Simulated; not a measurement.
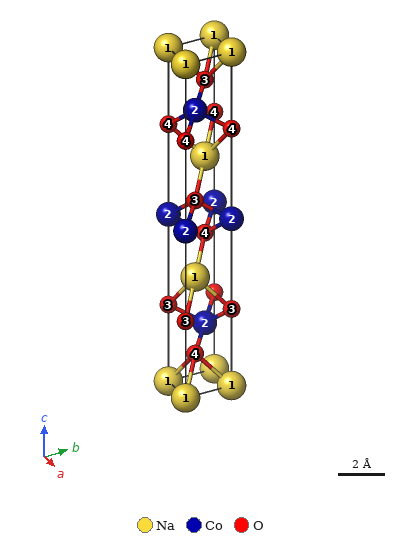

*The structure as given in the input (ball-and-stick view of the cell 3 times as large as that of the calculation, set on its symmetry axes, seen slightly off an axis; atoms are numbered from 1 in the order of the input).*

## Run report: NaCoO₂, phonon calculation

System: NaCoO₂ (4 atoms in the cell).
Method: DFT, PBEsol, PAW with the program's default frozen-core files, scalar-relativistic; harmonic phonons by finite displacements, no spin polarisation.

The structure derives from a Materials Project entry. It belongs to a series of runs on one base structure; here: zone-centre phonons by PAW under 2 GPa. Figures and captions count atoms from 1; the log counts them from 0 in places.

## What the program printed
```
Engine: dft, aarch64-unknown-linux-gnu
Pseudopotentials: kind: paw
Pseudopotential: Na, paw, valence charge 9, recommended cutoff 420 eV (normal), Na.paw
Pseudopotential: Co, paw, valence charge 17, recommended cutoff 420 eV (normal), Co.paw
Pseudopotential: O, paw, valence charge 6, recommended cutoff 420 eV (normal), O.paw
Functional definition: PBEsol
  exchange = pbesol_x
  correlation = pbesol_c
Crystal: 4 atoms, lattice volume = 36.562 Å³
Basis set: ecut = 420 eV, 695 PW (Γ), exchange–correlation on 72×72×72 points (8 copies of the dense FFT grid, shifted against one another)
Bands: 23, of which v1, the nominal top of the filled ones, is band 19 counted from 1 (18 counted from 0)
Symmetry: 12 space group operations
k-points: 116 of 1000
Non-local potential: Na, projectors of the file, l = 0: 3, l = 1: 2, l = 2: 1
Non-local potential: Co, projectors of the file, l = 0: 3, l = 1: 2, l = 2: 3, l = 3: 1
Non-local potential: O, projectors of the file, l = 0: 2, l = 1: 2, l = 2: 1
PAW form: soft (Blöchl's): semilocal exchange-correlation on the pseudo side does not see the compensation charge
PAW frozen core: Na, regenerated for the run's functional, and the local potential with it (the file was generated under x = pbe(κ = 0.804, μ = 0.2195149727645171), c = pbe(β = 0.06672455060314922))
PAW frozen core: Co, regenerated for the run's functional, and the local potential with it (the file was generated under x = pbe(κ = 0.804, μ = 0.2195149727645171), c = pbe(β = 0.06672455060314922))
PAW frozen core: O, regenerated for the run's functional, and the local potential with it (the file was generated under x = pbe(κ = 0.804, μ = 0.2195149727645171), c = pbe(β = 0.06672455060314922))
PAW one-centre angular grid: Na, 110 points (default); XC on 64 Gauss nodes
PAW one-centre angular grid: Co, 590 points (default); XC on 64 Gauss nodes
PAW one-centre angular grid: O, 110 points (default); XC on 64 Gauss nodes
Initial density: superposition of atomic densities (neutral atoms: chi_scale 0, normalization atom), corrected by the library's trained network
Initial wavefunctions: pseudopotential atomic-orbital guess
Functional: x = pbesol(κ = 0.804, μ = 0.12345679012345678), c = pbesol(β = 0.046)
SCF iter   1: F=—  HF=-7690.921070 eV  |F-HF|=—  |Δ(HF+E_count)|=         —  Δρ=1.84e-2  dr2=9.29e-2  ethr=1.77e-3  ⟨swp⟩=4.0  Hψ=8855  notcnv=0  defer=232
preconditioner: auto → none  [insulator: Δε(μ)=0.899 eV  Ē_g=14.673 eV  n_scr=16 (ndim 8)  ℏωp=32.5 eV  f_vac=0.058  ε∞_Penn≈5.9]
SCF iter   2: F=—  HF=-7690.921829 eV  |F-HF|=—  |Δ(HF+E_count)|=   7.59e-4  Δρ=2.64e-2  dr2=1.90e-1  ethr=2.44e-4  ⟨swp⟩=2.0  Hψ=5086  notcnv=0  defer=232
SCF iter   3: F=—  HF=-7690.897834 eV  |F-HF|=—  |Δ(HF+E_count)|=   2.40e-2  Δρ=5.93e-3  dr2=1.02e-2  ethr=2.44e-4  ⟨swp⟩=2.1  Hψ=4034  notcnv=0  defer=232
SCF iter   4: F=—  HF=-7690.896471 eV  |F-HF|=—  |Δ(HF+E_count)|=   1.36e-3  Δρ=1.30e-3  dr2=1.65e-4  ethr=2.69e-5  ⟨swp⟩=2.0  Hψ=3828  notcnv=0  defer=232
SCF iter   5: F=—  HF=-7690.896478 eV  |F-HF|=—  |Δ(HF+E_count)|=   7.05e-6  Δρ=3.89e-4  dr2=1.48e-5  ethr=4.35e-7  ⟨swp⟩=2.7  Hψ=4915  notcnv=0  defer=232
SCF iter   6: F=—  HF=-7690.896458 eV  |F-HF|=—  |Δ(HF+E_count)|=   1.97e-5  Δρ=4.38e-5  dr2=3.93e-7  ethr=3.90e-8  ⟨swp⟩=2.6  Hψ=4784  notcnv=0  defer=2
SCF iter   7: F=—  HF=-7690.896457 eV  |F-HF|=—  |Δ(HF+E_count)|=   1.49e-6  Δρ=6.93e-6  dr2=9.50e-9  ethr=1.03e-9  ⟨swp⟩=1.2  Hψ=2735  notcnv=0
SCF iter   8: F=—  HF=-7690.896457 eV  |F-HF|=—  |Δ(HF+E_count)|=   4.43e-9  Δρ=1.40e-6  dr2=2.14e-10  ethr=2.50e-11  ⟨swp⟩=2.2  Hψ=3905  notcnv=0
SCF iter   9: F=-7690.896457 eV  HF=-7690.896457 eV  |F-HF|=1.82e-12  |Δ(HF+E_count)|=  4.70e-10  Δρ=1.38e-7  dr2=3.22e-12  ethr=1.00e-12  ⟨swp⟩=5.6  Hψ=11676  notcnv=0
SCF 1 converged in 9 iterations: F = -7690.896457 eV  dr2 = 3.22e-12
  greatest PAW one-centre occupation: 1.000 electrons in one spin orbital (limit 2), on the Co atom at site 1 (counted from 0), in its partial waves of l = 1
Symmetry: 2 space group operations
k-points: 282 of 1000 (time reversal used)
Initial density: handed on by an earlier stage of this run
Initial wavefunctions: those handed on with the density
iter 1 solved again at ethr=1.05e-7 eV; its pass at ethr=3.10e-3 eV (dr2=3.99e-5 eV) is discarded
SCF iter   1: F=—  HF=-7690.896481 eV  |F-HF|=—  |Δ(HF+E_count)|=         —  Δρ=3.59e-4  dr2=5.47e-5  ethr=1.05e-7  ⟨swp⟩=3.0  Hψ=25808  notcnv=0  defer=448
preconditioner: auto → none  [insulator: Δε(μ)=0.911 eV  Ē_g=14.705 eV  n_scr=16 (ndim 8)  ℏωp=32.5 eV  f_vac=0.053  ε∞_Penn≈5.9]
SCF iter   2: F=—  HF=-7690.896472 eV  |F-HF|=—  |Δ(HF+E_count)|=   8.69e-6  Δρ=5.72e-4  dr2=1.45e-4  ethr=1.05e-7  ⟨swp⟩=2.0  Hψ=10434  notcnv=0  defer=409
SCF iter   3: F=—  HF=-7690.896448 eV  |F-HF|=—  |Δ(HF+E_count)|=   2.36e-5  Δρ=1.42e-4  dr2=6.57e-6  ethr=1.05e-7  ⟨swp⟩=2.0  Hψ=9473  notcnv=0  defer=57
SCF iter   4: F=—  HF=-7690.896443 eV  |F-HF|=—  |Δ(HF+E_count)|=   4.92e-6  Δρ=2.70e-5  dr2=1.50e-7  ethr=1.73e-8  ⟨swp⟩=1.8  Hψ=6711  notcnv=0
SCF iter   5: F=—  HF=-7690.896444 eV  |F-HF|=—  |Δ(HF+E_count)|=   2.43e-7  Δρ=8.41e-6  dr2=1.54e-8  ethr=3.95e-10  ⟨swp⟩=2.0  Hψ=9471  notcnv=0
SCF iter   6: F=—  HF=-7690.896444 eV  |F-HF|=—  |Δ(HF+E_count)|=   2.70e-9  Δρ=1.04e-5  dr2=2.85e-8  ethr=4.05e-11  ⟨swp⟩=2.2  Hψ=9992  notcnv=0
SCF iter   7: F=—  HF=-7690.896444 eV  |F-HF|=—  |Δ(HF+E_count)|=   3.12e-9  Δρ=7.59e-7  dr2=7.05e-11  ethr=4.05e-11  ⟨swp⟩=2.0  Hψ=7332  notcnv=0
SCF iter   8: F=—  HF=-7690.896444 eV  |F-HF|=—  |Δ(HF+E_count)|=  1.09e-11  Δρ=1.94e-7  dr2=7.10e-12  ethr=1.00e-12  ⟨swp⟩=1.9  Hψ=7817  notcnv=0
SCF iter   9: F=-7690.896444 eV  HF=-7690.896444 eV  |F-HF|=9.09e-13  |Δ(HF+E_count)|=  9.09e-13  Δρ=5.55e-8  dr2=5.76e-13  ethr=1.00e-12  ⟨swp⟩=5.0  Hψ=27307  notcnv=0
SCF 2 converged in 9 iterations: F = -7690.896444 eV  dr2 = 5.76e-13
iter 1 solved again at ethr=1.26e-7 eV; its pass at ethr=3.10e-3 eV (dr2=4.80e-5 eV) is discarded
SCF iter   1: F=—  HF=-7690.896403 eV  |F-HF|=—  |Δ(HF+E_count)|=         —  Δρ=1.15e-3  dr2=7.24e-5  ethr=1.26e-7  ⟨swp⟩=3.0  Hψ=31255  notcnv=0  defer=415
SCF iter   2: F=—  HF=-7690.896388 eV  |F-HF|=—  |Δ(HF+E_count)|=   1.46e-5  Δρ=6.09e-4  dr2=4.09e-5  ethr=1.26e-7  ⟨swp⟩=2.1  Hψ=8536  notcnv=0  defer=278
SCF iter   3: F=—  HF=-7690.896403 eV  |F-HF|=—  |Δ(HF+E_count)|=   1.46e-5  Δρ=5.72e-4  dr2=1.19e-4  ethr=1.08e-7  ⟨swp⟩=2.0  Hψ=9565  notcnv=0  defer=70  recentre
SCF iter   4: F=—  HF=-7690.896384 eV  |F-HF|=—  |Δ(HF+E_count)|=   1.87e-5  Δρ=7.92e-5  dr2=3.66e-7  ethr=1.08e-7  ⟨swp⟩=2.0  Hψ=8885  notcnv=0
SCF iter   5: F=—  HF=-7690.896387 eV  |F-HF|=—  |Δ(HF+E_count)|=   2.60e-6  Δρ=1.61e-5  dr2=6.16e-8  ethr=9.64e-10  ⟨swp⟩=2.1  Hψ=9539  notcnv=0
SCF iter   6: F=—  HF=-7690.896387 eV  |F-HF|=—  |Δ(HF+E_count)|=   7.94e-9  Δρ=2.07e-5  dr2=1.14e-7  ethr=1.62e-10  ⟨swp⟩=2.1  Hψ=9340  notcnv=0
SCF iter   7: F=—  HF=-7690.896387 eV  |F-HF|=—  |Δ(HF+E_count)|=   1.41e-8  Δρ=1.97e-6  dr2=2.86e-10  ethr=1.62e-10  ⟨swp⟩=2.0  Hψ=7332  notcnv=0
SCF iter   8: F=—  HF=-7690.896387 eV  |F-HF|=—  |Δ(HF+E_count)|=  3.09e-11  Δρ=3.23e-7  dr2=1.97e-11  ethr=1.00e-12  ⟨swp⟩=2.0  Hψ=11733  notcnv=0
SCF iter   9: F=-7690.896387 eV  HF=-7690.896387 eV  |F-HF|=0.00e0  |Δ(HF+E_count)|=  1.82e-12  Δρ=1.10e-7  dr2=1.36e-12  ethr=1.00e-12  ⟨swp⟩=5.3  Hψ=26884  notcnv=0
SCF 3 converged in 9 iterations: F = -7690.896387 eV  dr2 = 1.36e-12
iter 1 solved again at ethr=3.41e-8 eV; its pass at ethr=3.10e-3 eV (dr2=1.29e-5 eV) is discarded
SCF iter   1: F=—  HF=-7690.896440 eV  |F-HF|=—  |Δ(HF+E_count)|=         —  Δρ=3.12e-4  dr2=1.10e-5  ethr=3.41e-8  ⟨swp⟩=2.1  Hψ=25597  notcnv=0  defer=282
preconditioner: auto → none  [insulator: Δε(μ)=0.909 eV  Ē_g=14.704 eV  n_scr=16 (ndim 8)  ℏωp=32.5 eV  f_vac=0.053  ε∞_Penn≈5.9]
SCF iter   2: F=—  HF=-7690.896420 eV  |F-HF|=—  |Δ(HF+E_count)|=   1.95e-5  Δρ=3.08e-4  dr2=2.45e-5  ethr=2.91e-8  ⟨swp⟩=2.0  Hψ=9311  notcnv=0  defer=269
SCF iter   3: F=—  HF=-7690.896415 eV  |F-HF|=—  |Δ(HF+E_count)|=   4.81e-6  Δρ=2.75e-4  dr2=1.94e-5  ethr=2.91e-8  ⟨swp⟩=2.1  Hψ=10602  notcnv=0  defer=3
SCF iter   4: F=—  HF=-7690.896416 eV  |F-HF|=—  |Δ(HF+E_count)|=   1.03e-6  Δρ=9.66e-5  dr2=2.25e-6  ethr=2.91e-8  ⟨swp⟩=2.0  Hψ=7241  notcnv=0
SCF iter   5: F=—  HF=-7690.896413 eV  |F-HF|=—  |Δ(HF+E_count)|=   3.22e-6  Δρ=2.39e-5  dr2=1.65e-7  ethr=5.92e-9  ⟨swp⟩=1.0  Hψ=6487  notcnv=0
SCF iter   6: F=—  HF=-7690.896413 eV  |F-HF|=—  |Δ(HF+E_count)|=   1.50e-8  Δρ=5.44e-6  dr2=4.81e-9  ethr=4.33e-10  ⟨swp⟩=2.1  Hψ=7930  notcnv=0
SCF iter   7: F=—  HF=-7690.896413 eV  |F-HF|=—  |Δ(HF+E_count)|=  3.87e-10  Δρ=2.35e-6  dr2=3.98e-10  ethr=1.27e-11  ⟨swp⟩=2.2  Hψ=8809  notcnv=0
SCF iter   8: F=—  HF=-7690.896413 eV  |F-HF|=—  |Δ(HF+E_count)|=  1.46e-10  Δρ=4.07e-7  dr2=1.46e-11  ethr=1.05e-12  ⟨swp⟩=2.5  Hψ=9711  notcnv=0
SCF iter   9: F=-7690.896413 eV  HF=-7690.896413 eV  |F-HF|=3.64e-12  |Δ(HF+E_count)|=  6.37e-12  Δρ=6.99e-8  dr2=6.05e-13  ethr=1.00e-12  ⟨swp⟩=5.1  Hψ=26507  notcnv=0
SCF 4 converged in 9 iterations: F = -7690.896413 eV  dr2 = 6.05e-13
iter 1 solved again at ethr=6.49e-12 eV; its pass at ethr=3.10e-3 eV (dr2=2.47e-9 eV) is discarded
SCF iter   1: F=—  HF=-7690.896437 eV  |F-HF|=—  |Δ(HF+E_count)|=         —  Δρ=4.00e-6  dr2=1.66e-9  ethr=6.49e-12  ⟨swp⟩=2.6  Hψ=28569  notcnv=0  defer=282
preconditioner: auto → none  [insulator: Δε(μ)=0.909 eV  Ē_g=14.705 eV  n_scr=16 (ndim 8)  ℏωp=32.5 eV  f_vac=0.053  ε∞_Penn≈5.9]
SCF iter   2: F=—  HF=-7690.896414 eV  |F-HF|=—  |Δ(HF+E_count)|=   2.30e-5  Δρ=3.74e-6  dr2=4.41e-9  ethr=4.37e-12  ⟨swp⟩=2.0  Hψ=11025  notcnv=0  defer=282
SCF iter   3: F=—  HF=-7690.896414 eV  |F-HF|=—  |Δ(HF+E_count)|=  4.95e-10  Δρ=2.11e-6  dr2=9.45e-10  ethr=4.37e-12  ⟨swp⟩=2.0  Hψ=9258  notcnv=0  defer=282
SCF iter   4: F=—  HF=-7690.896414 eV  |F-HF|=—  |Δ(HF+E_count)|=  5.37e-11  Δρ=1.15e-6  dr2=3.29e-10  ethr=2.49e-12  ⟨swp⟩=2.0  Hψ=7332  notcnv=0  defer=282
SCF iter   5: F=—  HF=-7690.896414 eV  |F-HF|=—  |Δ(HF+E_count)|=  4.09e-11  Δρ=3.77e-7  dr2=7.29e-12  ethr=1.00e-12  ⟨swp⟩=1.6  Hψ=6923  notcnv=0  defer=282
SCF iter   6: F=-7690.896414 eV  HF=-7690.896414 eV  |F-HF|=2.73e-12  |Δ(HF+E_count)|=  1.82e-12  Δρ=1.15e-7  dr2=6.47e-13  ethr=1.00e-12  ⟨swp⟩=5.0  Hψ=26164  notcnv=0
SCF 5 converged in 6 iterations: F = -7690.896414 eV  dr2 = 6.47e-13
SCF converged after 9 iterations
Free energy (F): -7690.896457 eV
Harris-Foulkes:  -7690.896457 eV  (|F-HF|=1.82e-12)
Internal energy: -7690.896457 eV  (E = F + TS)
E sigma→0 (E₀):  -7690.896457 eV
Fermi energy:    11.317350 eV
--- Per-component energies (eV) ---
  E_band       = -487.702529
  E_kinetic    = 923.957824
  E_local      = -5371.443147  (includes V_loc(G=0)·N_el)
  E_nonlocal   = 668.991837
  E_hartree    = 2161.764217
  E_xc         = -342.485347
  E_vxc        = -442.121295  (∫ρ·V_xc dr)
  E_paw        = -2037.443653  (= ΣΔE_a)
  E_vpaw       = -590.620972  (= ΣTr[D̂ρ^β])
  E_aug_tail   = 0.004728  (compensation charges beyond the density's cutoff)
  E_ewald      = -3694.556604
  E_core_change = 0.313689  (= ΣΔE_core)
  E_smearing   = -0.000000  (= −TS)
  E_closure    = 0.000000  (closes the sum)
  Σ components = -7690.896457   (vs F -7690.896457, Δ=0.00e0)
--- Forces (eV/Å), atoms counted from 1 ---
  atom   1  Na    -0.00000000     0.00000000    -0.00000000
  atom   2  Co    -0.00000000    -0.00000000    -0.00000000
  atom   3  O      0.00000000     0.00000000    -0.00020821
  atom   4  O      0.00000000    -0.00000000     0.00020821
  max |Σ_I F_I| component: 4.63e-18 eV/Å
--- Band table (eV; the first three rows and the last of 116) ---
  k-point 0: bands = ["-83.5278", "-46.9834", "-46.9834", "-46.8339", "-39.6967", "-11.9084", "-11.6663", "-11.6663", "-8.9058", "-6.7796", "4.3233", "5.6879", "5.6879", "8.7406", "8.9549", "8.9549", "10.0566", "10.0566", "11.1310", "13.3413", "13.3413", "15.1121", "19.1915"]
  k-point 1: bands = ["-83.5273", "-46.9894", "-46.9849", "-46.8330", "-39.6928", "-11.8928", "-11.7086", "-11.6734", "-8.7746", "-6.7961", "4.4870", "5.5397", "5.7510", "8.2257", "8.6153", "8.8484", "10.2507", "10.3433", "11.1651", "13.0545", "13.2730", "15.5551", "19.6137"]
  k-point 2: bands = ["-83.5259", "-47.0051", "-46.9886", "-46.8305", "-39.6828", "-11.8520", "-11.8125", "-11.6918", "-8.4236", "-6.8376", "4.8936", "5.2768", "5.9159", "6.9358", "8.0777", "8.9129", "10.3816", "10.6965", "11.2028", "12.5402", "13.1539", "16.6068", "20.3767"]
  k-point 115: bands = ["-83.5279", "-46.9834", "-46.9834", "-46.8339", "-39.6966", "-11.9690", "-11.6664", "-11.6664", "-8.5842", "-7.1086", "5.1262", "5.7119", "5.7119", "7.3954", "8.8895", "8.8895", "10.0608", "10.0608", "11.2418", "13.3896", "13.3896", "16.8552", "18.3210"]
--- Phonons: 4 displaced members + reference (amplitude 0.0025 Å, Σ member SCF iterations 33) ---
  symmetry images taken by strict's conditions (phonons.symmetry_images: auto; settled by no image being taken that strict refuses)
  ASR residual: 5.587e-4 → 0.000e0 eV/Å²; symmetrization residual: 1.048e-4 eV/Å²
  largest component of a force at the reference: 2.1e-4 eV/Å
  ASR residual per site (eV/Å²): 4.75e-4 5.59e-4 1.53e-4 1.53e-4
  Γ frequencies (cm⁻¹): 0.00 0.00 0.00 203.80 203.80 309.52 475.43 475.43 545.70 545.70 554.17 583.20
  density of states and harmonic sums: on the 25×25×25 q-mesh, interpolated from the force constants of a 1×1×1 supercell (no non-analytic term)
  largest difference from the sums on the solved wave vectors: F 3.30e-1 eV, S 5.88e-4 and C_V 2.58e-4 eV/K
  zero-point energy: 0.273919 eV/cell   skipped modes (ω ≤ 0): 3   left out of the sums: 1.60e-5 of the cell's modes: C_V's classical limit lies that fraction below 3 k_B per atom; for a crystal, a wire or a layer, F and S can be off by more, and a phonons.interpolated_qmesh denser along its periods is the remedy for the sampling
```

The run was set up as follows.

## Input file
```yaml
crystal:
  lattice:
    - [1.4400164738, 0.83139389879, 5.0898929039]
    - [-1.4400164738, 0.83139389879, 5.0898929039]
    - [0.0, -1.66278779758, 5.0898929039]
  atoms:
    - { symbol: Na, position: [0.0, 0.0, 0.0] }
    - { symbol: Co, position: [0.5, 0.5, 0.5] }
    - { symbol: O, position: [0.229534772215, 0.229534772215, 0.229534772215] }
    - { symbol: O, position: [0.770465227785, 0.770465227785, 0.770465227785] }
kpoints:
  mp_grid: { grid: [10, 10, 10] }
scf:
  occupations: { method: fixed }
hamiltonian:
  xc: pbesol
  pseudopotentials: { kind: paw }
phonons:
  supercell: [1, 1, 1]
```

Command:
```bash
dft run input.yaml --threads 1 --pin off --max-ram 3072MiB --backend cpu --events-out ev --progress --plain --runs-dir out
```

## Results in brief

| quantity | value |
| --- | --- |
| outcome | converged |
| space group (tolerance 0.01 Å) | R-3m (166) |
| electrons treated | 38 |
| free energy | −7690.8965 eV |
| Fermi energy | 11.317 eV |
| gap on the k-point mesh | 0.91 eV |
| largest force (length of the vector) | under 0.001 eV/Å |
| hardware | 1 thread of Arm Neoverse V1, 24 GiB of memory available, shared host |
| wall time | 1.9 min |
| peak memory | 0.55 GiB |
